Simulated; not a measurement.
# TaSe₂: zone-centre modes as displacements

TaSe₂, hexagonal, space group P6₃/mmc (No. 194). The arrows show how the atoms move in two of the vibrations at the zone centre; half a period later all arrows turn round. Modes computed with LDA by linear response (a plane-wave cutoff of 420 eV and 15 × 15 × 4 k-points), at the computed lattice constants.

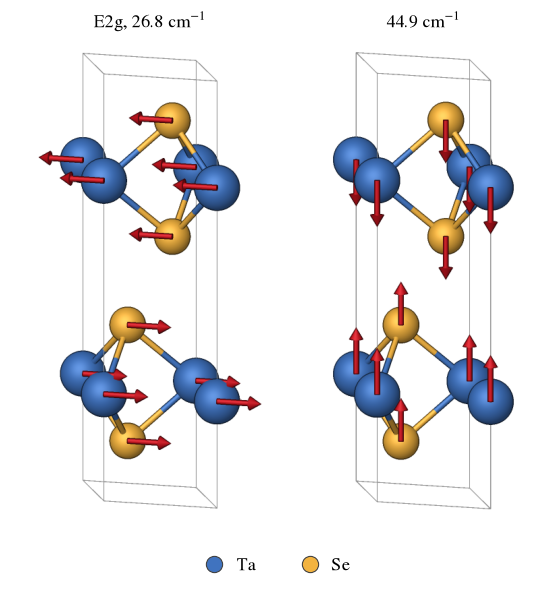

- The E2g mode at 26.8 cm⁻¹ is twofold, so the motion can also point elsewhere; in it Ta has 54 % of the kinetic energy.
- The mode at 44.9 cm⁻¹: Ta has 57 % of the kinetic energy.

Below a transition temperature real TaSe₂ is distorted by a charge-density wave; this is the undistorted cell.

Run time: 7.4 s on 1 × NVIDIA GB200 (shared by up to 2 runs) with 16 threads of Arm Neoverse V2, shared host (DFPT phonons, LDA, TaSe2, 6 atoms, k-mesh 15×15×4, cutoff 420 eV).
